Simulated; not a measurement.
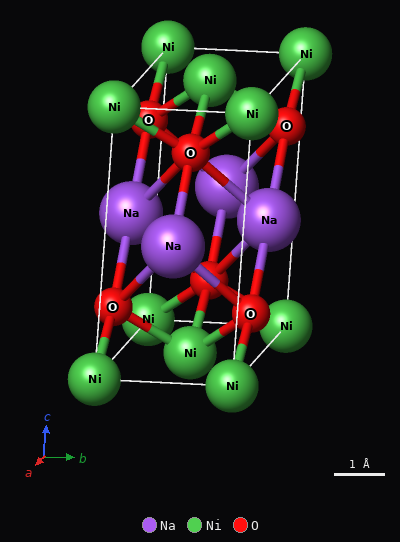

*The input geometry (ball-and-stick view of the cell 2 times as large as that of the calculation, set on its symmetry axes, seen slightly off an axis).*

# Run report: NaNiO$_{2}$, single-point calculation (part 1 of 2)

NaNiO$_{2}$ (C2/m, 4 atoms in the cell), computed with DFT r2SCAN, scalar-relativistic, plane waves, PAW; levels and slopes on a dense k mesh at the converged density, spin-polarised.

The structure derives from an entry of the Crystallography Open Database. Figures and captions count atoms from 1; the log counts them from 0 in places.

## Input
```yaml
crystal:
  lattice:
    - [2.665, -1.43, 0.0]
    - [2.665, 1.43, 0.0]
    - [-1.95765926, 0.0, 5.23599754]
  atoms:
    - { symbol: Na, position: [0.5, 0.5, 0.5] }
    - { symbol: Ni, position: [0.0, 0.0, 0.0], spin: 2.0 }
    - { symbol: O, position: [0.278, 0.278, 0.795] }
    - { symbol: O, position: [0.722, 0.722, 0.205] }
basis:
  ecutwfc: 500
kpoints:
  mp_grid: { grid: [16, 16, 8] }
hamiltonian:
  xc: r2scan
scf:
  occupations: { method: gaussian, width: 0.05 }
output:
  forces: true
  eigenvalues: true
  eigenstates:
    nscf_kmesh: { grid: [18, 18, 10] }
    top_band: c6
    de_dk: true
    localisation: true
  stress: true
  populations: true
checkpoint:
  write: ck
  compress: false
  write_wavefunctions: false
  write_every: 100000
magnetization:
  spin_polarized: true
```

Machine: 1 thread of Arm Neoverse V2, 24 GiB of memory available, shared host.

Run as:
```bash
dft run input.yaml --threads 1 --pin off --max-ram 3072MiB --backend cpu --events-out ev --progress --plain --runs-dir out
```

## What the program printed
```
band count auto-derived: 26 (N_el = 39.0; filled up to band 20; 25 without output.topological_invariants, output.pair_interaction, output.eigenstates.de_dk, output.active_space.bands or, under a hybrid functional, output.transmission)
Engine: dft, aarch64-unknown-linux-gnu
Pseudopotentials: kind: paw
Pseudopotential: Na, paw, valence charge 9, recommended cutoff 500 eV (meta_gga), Na.paw
Pseudopotential: Ni, paw, valence charge 18, recommended cutoff 500 eV (meta_gga), Ni.paw
Pseudopotential: O, paw, valence charge 6, recommended cutoff 500 eV (meta_gga), O.paw
Functional definition: r2SCAN
  parameter k0 = 0.174
  parameter k1 = 0.065
  parameter a1 = 4.9479
  exchange = r2scan_x(k0 = k0, k1 = k1, a1 = a1)
  correlation = r2scan_c
Crystal: 4 atoms, lattice volume = 39.908 Å³
Basis set: ecut = 500 eV, 1021 PW (Γ), exchange–correlation on 96×96×180 points (64 copies of the dense FFT grid, shifted against one another)
Bands: 26, of which v1, the nominal top of the filled ones, is band 20 counted from 1 (19 counted from 0)
Symmetry: 4 space group operations
Space group: C2/m (ITA 12), of the structure as read, at distance tolerance 3.4e-5 Å
Magnetic group: BNS 12.58 (UNI 65), of the structure as read, at distance tolerance 3.4e-5 Å
k-points: 554 of 2048
Non-local potential: Na, projectors of the file, l = 0: 3, l = 1: 2, l = 2: 1
Non-local potential: Ni, projectors of the file, l = 0: 3, l = 1: 2, l = 2: 3, l = 3: 1
Non-local potential: O, projectors of the file, l = 0: 2, l = 1: 2, l = 2: 1
PAW form: soft (Blöchl's): semilocal exchange-correlation on the pseudo side does not see the compensation charge
PAW frozen core: Na, regenerated for the run's functional (the file was generated under x = pbe(κ = 0.804, μ = 0.2195149727645171), c = pbe(β = 0.06672455060314922))
PAW frozen core: Ni, regenerated for the run's functional (the file was generated under x = pbe(κ = 0.804, μ = 0.2195149727645171), c = pbe(β = 0.06672455060314922))
PAW frozen core: O, regenerated for the run's functional (the file was generated under x = pbe(κ = 0.804, μ = 0.2195149727645171), c = pbe(β = 0.06672455060314922))
PAW one-centre angular grid: Na, 302 points (default); XC on 339 of its mesh's 2595 points in the sphere
PAW one-centre angular grid: Ni, 590 points (default); XC on 160 Gauss nodes
PAW one-centre angular grid: O, 302 points (default); XC on 160 Gauss nodes
Initial density: superposition of atomic densities (chi_scale 0.1, normalization cell, long waves kept (reshape's long-wave potential 0.10 eV rms))
Starting moments: Σ|m| = 2 μB on 1 of 4 sites
Initial wavefunctions: pseudopotential atomic-orbital guess
Functional: x = r2scan, c = r2scan; τ floored in thin density (d = 2e-4 eV/Å³)
```

Cost: the run behind this (4 atoms in its input) took 6.5 min of wall time on one thread of Arm Neoverse V2. The machine was shared with other jobs. The program was a development build.
